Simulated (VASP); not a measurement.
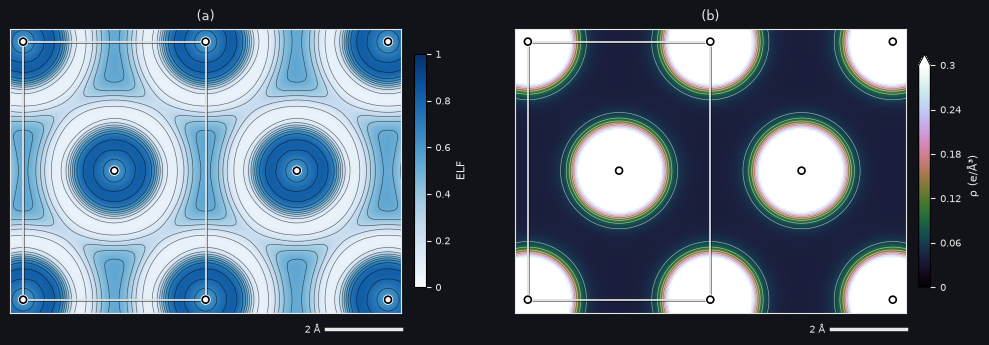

Figure. Sr. (a) electron localisation function; (b) valence pseudo-density on the (011̄) plane of the conventional cell. Circles mark the nuclei in the plane (Sr).

Space group Im-3m.

Computed with VASP Kohn-Sham DFT of a periodic cell, PBEsol, VASP PAW PBE potentials, recommended in VASP.

In a PAW calculation such maps are meaningful between the atoms, not at the nuclei.

Input file:

```
from ase.calculators.vasp import Vasp
from ase.dft.bandgap import bandgap
from ase.io import read

atoms = read('Sr.cif')
calc = Vasp(
    directory='calc',
    xc='pbesol',
    pp='PBE',
    setups='recommended',
    prec='Accurate',
    encut=520,
    ediff=1e-07,
    ismear=0,
    sigma=0.1,
    lreal=False,
    lasph=True,
    nelm=100,
    algo='Normal',
    isif=2,
    lwave=False,
    lcharg=True,
    lelf=True,
    lvhar=True,
    kpts=[8, 8, 8],
    gamma=True,
    nbands=11,
)
atoms.calc = calc

print('energy (eV):', atoms.get_potential_energy())
print('free energy (eV):', atoms.get_potential_energy(force_consistent=True))
print('forces (eV/A):')
print(atoms.get_forces())
print('stress (eV/A^3, Voigt):', atoms.get_stress())
print('Fermi level (eV):', calc.get_fermi_level())
gap, top, bottom = bandgap(calc)
print('band gap (eV):', gap, 'from (spin, k, band)', top, 'to', bottom)
```

Run with:

```sh
python run.py
```

Below, planes, directions and counts refer to the conventional cell (a = 4.87 Å, b = 4.87 Å, c = 4.87 Å, α = 90.00°, β = 90.00°, γ = 90.00°).

Interpret the plot.

Answer.
- The section cuts through Sr sites.
- Sr–Sr (4.22 Å): the density is about 0.04 e/Å³ at the midpoint; the ELF is about 0.25 at the midpoint: no shared electron pair shows on this line.
- Between the atoms the lowest density in this plane is 0.04 e/Å³.
- The features right at Sr lie inside the PAW spheres, where the map follows smoothed inner orbitals and isn't to be read closely.

Run time: the PBEsol single point behind this took 11 s on one MPI rank of Intel Xeon Platinum 8559C (Emerald Rapids). The host was shared with other jobs.
